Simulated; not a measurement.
# Geometry relaxation of YbAl2Si2 (part 1 of 2)

System: YbAl2Si2 (5 atoms in the cell).
Method: DFT PBEsol, scalar-relativistic, plane waves, PAW, no spin polarisation.

The structure derives from a Materials Project entry. Figures and captions count atoms from 1; the log counts them from 0 in places.

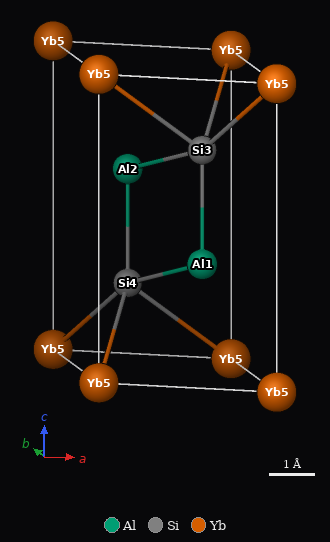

The structure as given in the input (ball-and-stick view of the cell of the calculation, seen slightly off an axis; atoms are numbered from 1 in the order of the input). An atom can appear more than once, as a periodic image. Near neighbours in the periodic cell (some may lie outside the picture): Al has 4 Si at 2.52 to 2.62 Å; Si has 4 Al at 2.52 to 2.62 Å and 3 Yb at 3.03 Å; Yb has 6 Si at 3.03 Å.

## Input file
```yaml
crystal:
  lattice:
    - [4.16235662, 0.0, 0.0]
    - [-2.08117831, 3.60470657, 0.0]
    - [0.0, 0.0, 7.0751348]
  atoms:
    - { symbol: Al, position: [0.6666666667, 0.3333333333, 0.36835] }
    - { symbol: Al, position: [0.3333333333, 0.6666666667, 0.63165] }
    - { symbol: Si, position: [0.6666666667, 0.3333333333, 0.73834] }
    - { symbol: Si, position: [0.3333333333, 0.6666666667, 0.26166] }
    - { symbol: Yb, position: [0.0, 0.0, 0.0] }
basis:
  ecutwfc: 420
kpoints:
  mp_grid: { grid: [9, 9, 6] }
hamiltonian:
  xc: pbesol
scf:
  occupations: { method: gaussian, width: 0.05 }
output:
  forces: true
  stress: true
  eigenvalues: true
  write_density: true
  write_potential: true
  elf: true
  volumetric_format: npy
relax:
  adjacent_minimum: "off"
  f_tol: 0.005
  max_steps: 80
  cell: { stress_tol: 0.05 }
```

Machine: 8 threads of Intel Xeon (Granite Rapids), 32 GiB of memory available, shared host.

Launched with:
```bash
dft run input.yaml --threads 8 --pin off --max-ram 14336MiB --backend cpu --events-out ev --progress --plain --runs-dir out
```

## Output
```
Engine: dft, x86_64-unknown-linux-gnu
Pseudopotentials: kind: paw
Pseudopotential: Al, paw, valence charge 3, recommended cutoff 420 eV (normal), Al.paw
Pseudopotential: Si, paw, valence charge 4, recommended cutoff 420 eV (normal), Si.paw
Pseudopotential: Yb, paw, valence charge 24, recommended cutoff 420 eV (normal), Yb.paw
Functional definition: PBEsol
  exchange = pbesol_x
  correlation = pbesol_c
Crystal: 5 atoms, lattice volume = 106.156 Å³
Basis set: ecut = 420 eV, 2045 PW (Γ), exchange–correlation on 60×60×96 points (8 copies of the dense FFT grid, shifted against one another)
Bands: 24, of which v1, the nominal top of the filled ones, is band 19 counted from 1 (18 counted from 0)
Symmetry: 12 space group operations
Space group: P-3m1 (ITA 164), of the structure as read, at distance tolerance 4.7e-5 Å
k-points: 62 of 486
Non-local potential: Al, projectors of the file, l = 0: 2, l = 1: 2, l = 2: 1
Non-local potential: Si, projectors of the file, l = 0: 2, l = 1: 2, l = 2: 2
Non-local potential: Yb, projectors of the file, l = 0: 3, l = 1: 2, l = 2: 2, l = 3: 3
PAW form: soft (Blöchl's): semilocal exchange-correlation on the pseudo side does not see the compensation charge
PAW frozen core: Al, regenerated for the run's functional, and the local potential with it (the file was generated under x = pbe(κ = 0.804, μ = 0.2195149727645171), c = pbe(β = 0.06672455060314922))
PAW frozen core: Si, regenerated for the run's functional, and the local potential with it (the file was generated under x = pbe(κ = 0.804, μ = 0.2195149727645171), c = pbe(β = 0.06672455060314922))
PAW frozen core: Yb, regenerated for the run's functional, and the local potential with it (the file was generated under x = pbe(κ = 0.804, μ = 0.2195149727645171), c = pbe(β = 0.06672455060314922))
PAW one-centre angular grid: Al, 110 points (default); XC on 64 Gauss nodes
PAW one-centre angular grid: Si, 110 points (default); XC on 64 Gauss nodes
PAW one-centre angular grid: Yb, 590 points (default); XC on 64 Gauss nodes
Initial density: superposition of atomic densities (neutral atoms: chi_scale 0, normalization atom), corrected by the library's trained network
Initial wavefunctions: pseudopotential atomic-orbital guess
Functional: x = pbesol(κ = 0.804, μ = 0.12345679012345678), c = pbesol(β = 0.046)
SCF iter   1: F=—  HF=-15970.243292 eV  |F-HF|=—  |Δ(HF+E_count)|=         —  Δρ=1.23e-2  dr2=2.20e-1  ethr=1.77e-3  ⟨swp⟩=7.7  Hψ=8561  notcnv=0
preconditioner: auto → Kerker (q_TF=auto, 2.299 Å⁻¹)  [metal: Δε(μ)=0.026 eV  Ē_g=4.641 eV  σ=0.050 eV  W_gap=0.28  n_scr=22 (ndim 8)  ℏωp=19.7 eV  f_vac=0.000  D(μ)=1.29/eV (n_scr^D=2)]
SCF iter   2: F=—  HF=-15970.228052 eV  |F-HF|=—  |Δ(HF+E_count)|=   1.52e-2  Δρ=3.53e-3  dr2=2.89e-2  ethr=5.79e-4  ⟨swp⟩=2.0  Hψ=2339  notcnv=0  defer=15
SCF iter   3: F=—  HF=-15970.222697 eV  |F-HF|=—  |Δ(HF+E_count)|=   5.35e-3  Δρ=1.11e-3  dr2=3.72e-3  ethr=7.61e-5  ⟨swp⟩=2.1  Hψ=2583  notcnv=0  defer=38
SCF iter   4: F=—  HF=-15970.222443 eV  |F-HF|=—  |Δ(HF+E_count)|=   2.54e-4  Δρ=5.66e-4  dr2=4.05e-4  ethr=9.79e-6  ⟨swp⟩=2.5  Hψ=2418  notcnv=0  defer=38
SCF iter   5: F=—  HF=-15970.222418 eV  |F-HF|=—  |Δ(HF+E_count)|=   2.56e-5  Δρ=1.21e-4  dr2=2.39e-5  ethr=1.07e-6  ⟨swp⟩=2.5  Hψ=2285  notcnv=0  defer=38
SCF iter   6: F=—  HF=-15970.222418 eV  |F-HF|=—  |Δ(HF+E_count)|=   3.76e-7  Δρ=4.47e-5  dr2=5.18e-6  ethr=6.29e-8  ⟨swp⟩=2.5  Hψ=2416  notcnv=0  defer=38
SCF iter   7: F=—  HF=-15970.222419 eV  |F-HF|=—  |Δ(HF+E_count)|=   3.06e-7  Δρ=1.82e-5  dr2=6.27e-7  ethr=1.36e-8  ⟨swp⟩=2.3  Hψ=2533  notcnv=0  defer=38
SCF iter   8: F=—  HF=-15970.222418 eV  |F-HF|=—  |Δ(HF+E_count)|=   1.16e-7  Δρ=6.94e-6  dr2=1.32e-7  ethr=2.63e-10  ⟨swp⟩=15.9  Hψ=14766  notcnv=0
SCF iter   9: F=-15970.222418 eV  HF=-15970.222418 eV  |F-HF|=1.67e-8  |Δ(HF+E_count)|=   3.43e-8  Δρ=2.98e-6  dr2=2.03e-8  ethr=2.63e-10  ⟨swp⟩=9.8  Hψ=11121  notcnv=0
SCF 1 converged in 9 iterations: F = -15970.222418 eV  dr2 = 2.03e-8
  greatest PAW one-centre occupation: 0.996 electrons in one spin orbital (limit 2), on the Yb atom at site 4 (counted from 0), in its partial waves of l = 0
relax step   1: F+E_penalty+E_count = -15970.22241836 eV  Δ(F+E_penalty+E_count) = +0.000e0 eV  max|allowed force component| = 1.491e-1 eV/Å  Δτ_max = 0.0000 Å  P = -4.264 GPa  Ω = 106.156 Å³  (9 SCF iters, dr2 threshold 1.00e-7 eV, accepted)
Crystal: 5 atoms, lattice volume = 98.637 Å³
Basis set: ecut = 420 eV, 1919 PW (Γ), exchange–correlation on 60×60×96 points (8 copies of the dense FFT grid, shifted against one another)
Initial density: handed on by an earlier stage of this run
Initial wavefunctions: those handed on with the density
iter 1 solved again at ethr=1.19e-3 eV; its pass at ethr=3.10e-3 eV (dr2=4.54e-1 eV) is discarded
SCF iter   1: F=—  HF=-15970.455074 eV  |F-HF|=—  |Δ(HF+E_count)|=         —  Δρ=2.36e-2  dr2=4.55e-1  ethr=1.19e-3  ⟨swp⟩=2.0  Hψ=11916  notcnv=0
preconditioner: auto → Kerker (q_TF=auto, 2.327 Å⁻¹)  [metal: Δε(μ)=0.042 eV  Ē_g=4.665 eV  σ=0.050 eV  W_gap=0.39  n_scr=22 (ndim 8)  ℏωp=20.5 eV  f_vac=0.000  D(μ)=3.69/eV (n_scr^D=34)]
SCF iter   2: F=—  HF=-15970.409350 eV  |F-HF|=—  |Δ(HF+E_count)|=   4.57e-2  Δρ=1.11e-2  dr2=1.17e-1  ethr=1.19e-3  ⟨swp⟩=3.0  Hψ=1966  notcnv=0
SCF iter   3: F=—  HF=-15970.394972 eV  |F-HF|=—  |Δ(HF+E_count)|=   1.44e-2  Δρ=1.30e-3  dr2=2.60e-3  ethr=3.08e-4  ⟨swp⟩=3.9  Hψ=2967  notcnv=0
SCF iter   4: F=—  HF=-15970.394289 eV  |F-HF|=—  |Δ(HF+E_count)|=   6.83e-4  Δρ=6.74e-4  dr2=6.47e-4  ethr=6.85e-6  ⟨swp⟩=2.0  Hψ=3223  notcnv=0  defer=3
SCF iter   5: F=—  HF=-15970.394153 eV  |F-HF|=—  |Δ(HF+E_count)|=   1.35e-4  Δρ=2.50e-4  dr2=1.89e-4  ethr=1.70e-6  ⟨swp⟩=2.1  Hψ=2584  notcnv=0  defer=3
SCF iter   6: F=—  HF=-15970.394096 eV  |F-HF|=—  |Δ(HF+E_count)|=   5.73e-5  Δρ=1.99e-4  dr2=6.41e-5  ethr=4.98e-7  ⟨swp⟩=2.2  Hψ=2461  notcnv=0  defer=3
SCF iter   7: F=—  HF=-15970.394088 eV  |F-HF|=—  |Δ(HF+E_count)|=   7.77e-6  Δρ=5.52e-5  dr2=8.74e-6  ethr=1.69e-7  ⟨swp⟩=2.0  Hψ=2254  notcnv=0  defer=3
SCF iter   8: F=—  HF=-15970.394089 eV  |F-HF|=—  |Δ(HF+E_count)|=   8.39e-7  Δρ=2.50e-5  dr2=5.84e-7  ethr=2.30e-8  ⟨swp⟩=2.2  Hψ=2473  notcnv=0  defer=3
SCF iter   9: F=-15970.394089 eV  HF=-15970.394089 eV  |F-HF|=1.12e-8  |Δ(HF+E_count)|=   4.79e-8  Δρ=6.58e-6  dr2=4.39e-8  ethr=1.32e-9  ⟨swp⟩=17.7  Hψ=17087  notcnv=0
SCF 2 converged in 9 iterations: F = -15970.394089 eV  dr2 = 4.39e-8
  greatest PAW one-centre occupation: 0.997 electrons in one spin orbital (limit 2), on the Yb atom at site 4 (counted from 0), in its partial waves of l = 0
relax step   2: F+E_penalty+E_count = -15970.39408890 eV  Δ(F+E_penalty+E_count) = -1.717e-1 eV  max|allowed force component| = 8.068e-2 eV/Å  Δτ_max = 0.0757 Å  P = -0.637 GPa  Ω = 98.637 Å³  energy of the carried Pulay correction = +1.744e-3 eV  (9 SCF iters, dr2 threshold 5.00e-7 eV, accepted)
Crystal: 5 atoms, lattice volume = 97.163 Å³
Basis set: ecut = 420 eV, 1893 PW (Γ), exchange–correlation on 60×60×96 points (8 copies of the dense FFT grid, shifted against one another)
iter 1 solved again at ethr=8.22e-5 eV; its pass at ethr=3.10e-3 eV (dr2=3.12e-2 eV) is discarded
SCF iter   1: F=—  HF=-15970.412511 eV  |F-HF|=—  |Δ(HF+E_count)|=         —  Δρ=5.98e-3  dr2=3.05e-2  ethr=8.22e-5  ⟨swp⟩=2.0  Hψ=12184  notcnv=0
preconditioner: auto → Kerker (q_TF=auto, 2.333 Å⁻¹)  [metal: Δε(μ)=0.004 eV  Ē_g=4.792 eV  σ=0.050 eV  W_gap=0.05  n_scr=22 (ndim 8)  ℏωp=20.6 eV  f_vac=0.000  D(μ)=2.16/eV (n_scr^D=22)]
SCF iter   2: F=—  HF=-15970.408560 eV  |F-HF|=—  |Δ(HF+E_count)|=   3.95e-3  Δρ=2.69e-3  dr2=9.05e-3  ethr=8.03e-5  ⟨swp⟩=2.2  Hψ=1729  notcnv=0
SCF iter   3: F=—  HF=-15970.407338 eV  |F-HF|=—  |Δ(HF+E_count)|=   1.22e-3  Δρ=4.16e-4  dr2=3.91e-4  ethr=2.38e-5  ⟨swp⟩=2.4  Hψ=2452  notcnv=0
SCF iter   4: F=—  HF=-15970.407282 eV  |F-HF|=—  |Δ(HF+E_count)|=   5.55e-5  Δρ=1.64e-4  dr2=9.30e-5  ethr=1.03e-6  ⟨swp⟩=2.2  Hψ=2647  notcnv=0
SCF iter   5: F=—  HF=-15970.407263 eV  |F-HF|=—  |Δ(HF+E_count)|=   1.98e-5  Δρ=1.24e-4  dr2=1.64e-5  ethr=2.45e-7  ⟨swp⟩=2.2  Hψ=2497  notcnv=0
SCF iter   6: F=—  HF=-15970.407260 eV  |F-HF|=—  |Δ(HF+E_count)|=   2.73e-6  Δρ=3.68e-5  dr2=2.26e-6  ethr=4.32e-8  ⟨swp⟩=2.2  Hψ=2516  notcnv=0
SCF iter   7: F=—  HF=-15970.407260 eV  |F-HF|=—  |Δ(HF+E_count)|=   6.41e-8  Δρ=2.54e-5  dr2=7.94e-7  ethr=1.32e-9  ⟨swp⟩=17.1  Hψ=17794  notcnv=0
SCF iter   8: F=-15970.407260 eV  HF=-15970.407260 eV  |F-HF|=3.47e-8  |Δ(HF+E_count)|=   5.21e-8  Δρ=5.85e-6  dr2=4.20e-8  ethr=1.32e-9  ⟨swp⟩=12.8  Hψ=13998  notcnv=0
SCF 3 converged in 8 iterations: F = -15970.407260 eV  dr2 = 4.20e-8
relax step   3: F+E_penalty+E_count = -15970.40725993 eV  Δ(F+E_penalty+E_count) = -1.317e-2 eV  max|allowed force component| = 4.691e-2 eV/Å  Δτ_max = 0.0347 Å  P = +0.109 GPa  Ω = 97.163 Å³  energy of the carried Pulay correction = +2.101e-3 eV  (8 SCF iters, dr2 threshold 5.00e-7 eV, accepted)
Crystal: 5 atoms, lattice volume = 97.437 Å³
Basis set: ecut = 420 eV, 1895 PW (Γ), exchange–correlation on 60×60×96 points (8 copies of the dense FFT grid, shifted against one another)
iter 1 solved again at ethr=1.82e-6 eV; its pass at ethr=3.10e-3 eV (dr2=6.92e-4 eV) is discarded
SCF iter   1: F=—  HF=-15970.408076 eV  |F-HF|=—  |Δ(HF+E_count)|=         —  Δρ=9.73e-4  dr2=7.24e-4  ethr=1.82e-6  ⟨swp⟩=3.4  Hψ=10674  notcnv=0
preconditioner: auto → Kerker (q_TF=auto, 2.332 Å⁻¹)  [metal: Δε(μ)=0.007 eV  Ē_g=4.813 eV  σ=0.050 eV  W_gap=0.08  n_scr=22 (ndim 8)  ℏωp=20.6 eV  f_vac=0.000  D(μ)=1.91/eV (n_scr^D=8)]
SCF iter   2: F=—  HF=-15970.407989 eV  |F-HF|=—  |Δ(HF+E_count)|=   8.77e-5  Δρ=4.08e-4  dr2=1.56e-4  ethr=1.82e-6  ⟨swp⟩=1.0  Hψ=1490  notcnv=0
SCF iter   3: F=—  HF=-15970.407963 eV  |F-HF|=—  |Δ(HF+E_count)|=   2.56e-5  Δρ=6.11e-5  dr2=1.06e-5  ethr=4.10e-7  ⟨swp⟩=2.5  Hψ=2678  notcnv=0
SCF iter   4: F=—  HF=-15970.407961 eV  |F-HF|=—  |Δ(HF+E_count)|=   1.87e-6  Δρ=3.01e-5  dr2=3.58e-6  ethr=2.79e-8  ⟨swp⟩=2.3  Hψ=2612  notcnv=0
SCF iter   5: F=—  HF=-15970.407961 eV  |F-HF|=—  |Δ(HF+E_count)|=   7.72e-7  Δρ=3.11e-5  dr2=9.43e-7  ethr=9.43e-9  ⟨swp⟩=2.2  Hψ=2783  notcnv=0
SCF iter   6: F=-15970.407961 eV  HF=-15970.407961 eV  |F-HF|=7.71e-8  |Δ(HF+E_count)|=   2.07e-8  Δρ=3.81e-6  dr2=3.53e-8  ethr=1.25e-9  ⟨swp⟩=14.6  Hψ=16320  notcnv=0
SCF 4 converged in 6 iterations: F = -15970.407961 eV  dr2 = 3.53e-8
relax step   4: F+E_penalty+E_count = -15970.40796051 eV  Δ(F+E_penalty+E_count) = -7.006e-4 eV  max|allowed force component| = 6.343e-3 eV/Å  Δτ_max = 0.0054 Å  P = -0.028 GPa  Ω = 97.437 Å³  energy of the carried Pulay correction = +2.034e-3 eV  (6 SCF iters, dr2 threshold 4.74e-7 eV, accepted)
Crystal: 5 atoms, lattice volume = 97.408 Å³
iter 1 solved again at ethr=2.62e-8 eV; its pass at ethr=3.10e-3 eV (dr2=9.96e-6 eV) is discarded
SCF iter   1: F=—  HF=-15970.407982 eV  |F-HF|=—  |Δ(HF+E_count)|=         —  Δρ=1.05e-4  dr2=1.04e-5  ethr=2.62e-8  ⟨swp⟩=3.1  Hψ=9815  notcnv=0
preconditioner: auto → Kerker (q_TF=auto, 2.332 Å⁻¹)  [metal: Δε(μ)=0.006 eV  Ē_g=4.809 eV  σ=0.050 eV  W_gap=0.06  n_scr=22 (ndim 8)  ℏωp=20.6 eV  f_vac=0.000  D(μ)=1.96/eV (n_scr^D=10)]
SCF iter   2: F=—  HF=-15970.407984 eV  |F-HF|=—  |Δ(HF+E_count)|=   1.82e-6  Δρ=4.70e-5  dr2=2.15e-6  ethr=2.62e-8  ⟨swp⟩=1.0  Hψ=1488  notcnv=0
SCF iter   3: F=—  HF=-15970.407982 eV  |F-HF|=—  |Δ(HF+E_count)|=   2.31e-6  Δρ=6.88e-6  dr2=4.54e-8  ethr=5.65e-9  ⟨swp⟩=2.2  Hψ=2444  notcnv=0
SCF iter   4: F=—  HF=-15970.407982 eV  |F-HF|=—  |Δ(HF+E_count)|=   6.89e-9  Δρ=2.41e-6  dr2=7.10e-9  ethr=1.20e-10  ⟨swp⟩=2.1  Hψ=2579  notcnv=0
SCF iter   5: F=—  HF=-15970.407982 eV  |F-HF|=—  |Δ(HF+E_count)|=   1.13e-9  Δρ=1.99e-6  dr2=4.42e-9  ethr=1.87e-11  ⟨swp⟩=2.1  Hψ=2740  notcnv=0
SCF iter   6: F=-15970.407982 eV  HF=-15970.407982 eV  |F-HF|=6.46e-10  |Δ(HF+E_count)|=  1.58e-10  Δρ=4.00e-7  dr2=2.91e-10  ethr=6.62e-12  ⟨swp⟩=9.3  Hψ=12704  notcnv=0
SCF 5 converged in 6 iterations: F = -15970.407982 eV  dr2 = 2.91e-10
relax step   5: F+E_penalty+E_count = -15970.40798195 eV  Δ(F+E_penalty+E_count) = -2.144e-5 eV  max|allowed force component| = 7.826e-4 eV/Å  Δτ_max = 0.0013 Å  P = +0.002 GPa  Ω = 97.408 Å³  energy of the carried Pulay correction = +2.042e-3 eV  (6 SCF iters, dr2 threshold 2.51e-9 eV, accepted)
Basis set: ecut = 420 eV, 1895 PW (Γ), exchange–correlation on 60×60×90 points (8 copies of the dense FFT grid, shifted against one another)
Initial wavefunctions: pseudopotential atomic-orbital guess (no wavefunctions were taken with the density)
iter 1 solved again at ethr=4.17e-6 eV; its pass at ethr=3.10e-3 eV (dr2=1.58e-3 eV) is discarded
SCF iter   1: F=—  HF=-15970.406916 eV  |F-HF|=—  |Δ(HF+E_count)|=         —  Δρ=4.29e-5  dr2=2.99e-7  ethr=4.17e-6  ⟨swp⟩=3.0  Hψ=12128  notcnv=0
eigensolver tolerance schedule: the retry pair's looser diagonalisation over-reported the residual by 5303.99 of it (diagonalisation noise at an unbounded share of the residual, at the tolerance the schedule requests for it); recorded, not acted on — ethr = c·dr2/N_el stays at c = 1.0e-1
preconditioner: auto → Kerker (q_TF=auto, 2.332 Å⁻¹)  [metal: Δε(μ)=0.006 eV  Ē_g=4.810 eV  σ=0.050 eV  W_gap=0.06  n_scr=22 (ndim 8)  ℏωp=20.6 eV  f_vac=0.000  D(μ)=1.95/eV (n_scr^D=8)]
SCF iter   2: F=—  HF=-15970.406890 eV  |F-HF|=—  |Δ(HF+E_count)|=   2.59e-5  Δρ=3.66e-5  dr2=8.36e-7  ethr=7.86e-10  ⟨swp⟩=3.9  Hψ=4245  notcnv=0
SCF iter   3: F=—  HF=-15970.406890 eV  |F-HF|=—  |Δ(HF+E_count)|=   2.61e-8  Δρ=1.25e-5  dr2=1.46e-7  ethr=7.86e-10  ⟨swp⟩=2.0  Hψ=2586  notcnv=0
SCF iter   4: F=—  HF=-15970.406890 eV  |F-HF|=—  |Δ(HF+E_count)|=   1.55e-8  Δρ=3.85e-6  dr2=1.57e-8  ethr=3.85e-10  ⟨swp⟩=2.0  Hψ=2028  notcnv=0
SCF iter   5: F=—  HF=-15970.406890 eV  |F-HF|=—  |Δ(HF+E_count)|=   1.42e-9  Δρ=1.10e-6  dr2=8.55e-10  ethr=4.14e-11  ⟨swp⟩=2.3  Hψ=2340  notcnv=0
SCF iter   6: F=—  HF=-15970.406890 eV  |F-HF|=—  |Δ(HF+E_count)|=  6.91e-11  Δρ=2.24e-7  dr2=5.54e-11  ethr=2.25e-12  ⟨swp⟩=2.0  Hψ=2328  notcnv=0
SCF iter   7: F=-15970.406890 eV  HF=-15970.406890 eV  |F-HF|=3.64e-12  |Δ(HF+E_count)|=    0.00e0  Δρ=5.09e-8  dr2=3.36e-12  ethr=1.00e-12  ⟨swp⟩=7.1  Hψ=8702  notcnv=0
SCF 6 converged in 7 iterations: F = -15970.406890 eV  dr2 = 3.36e-12
relax step   6: F+E_penalty+E_count = -15970.40689042 eV  Δ(F+E_penalty+E_count) = +1.092e-3 eV  max|allowed force component| = 7.413e-4 eV/Å  Δτ_max = 0.0000 Å  P = -0.022 GPa  Ω = 97.408 Å³  stress off target by 3.17e-2 GPa  SCF on the basis re-selected at this cell (its energy is not comparable with the rows above)  (7 SCF iters)
```

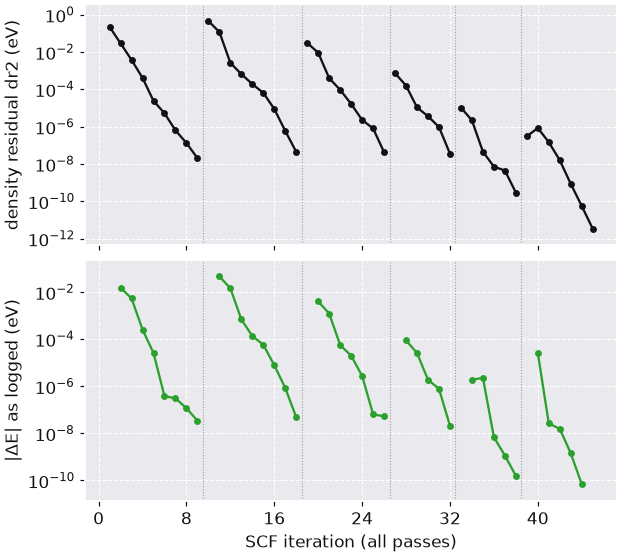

Convergence of the self-consistent field: density residual dr2 and size of the energy change against the SCF iteration. The dotted lines part the SCF passes of the relaxation: geometry steps, rejected trials and re-solves on a re-selected basis. The 6 passes take 6 to 9 iterations each, 45 in all.

Timing: the PBEsol cell relaxation behind this (5 atoms in its input) took 6.9 s of wall time on 8 threads of Intel Xeon 6975P-C (Granite Rapids). The machine was shared, and the program was a development build.
